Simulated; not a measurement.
# Majority and minority states of Eu

Eu, cubic, space group Im3̄m (No. 229); a = 4.606 Å. Calculated with the LDA functional (a plane-wave cutoff of 420 eV and 12 × 12 × 12 k-points); the density of states was taken on 22 × 22 × 22 k-points. Moments: Eu 7.1 μB, on a single atom of the cell. Other orders can lie lower.

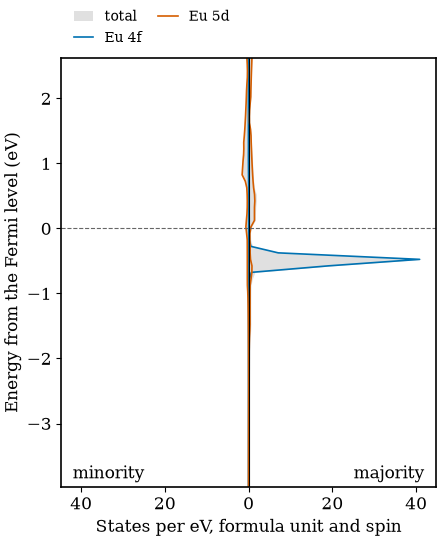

The net spin moment, the surplus of filled majority states, is 7.27 μB per formula unit. At the Fermi level the two spins have 0.62 (majority) and 0.71 (minority) states per eV and formula unit. Without a U, LDA puts filled 4f states too high and empty ones too low, by several eV in all.

Cost of the run (SCF, bands and DOS, LDA, spin-polarised, Eu, 1 atom, k-mesh 12×12×12, cutoff 420 eV, dense mesh 22×22×22): 12 s of wall time on 2 threads of Arm Neoverse V2, shared host.
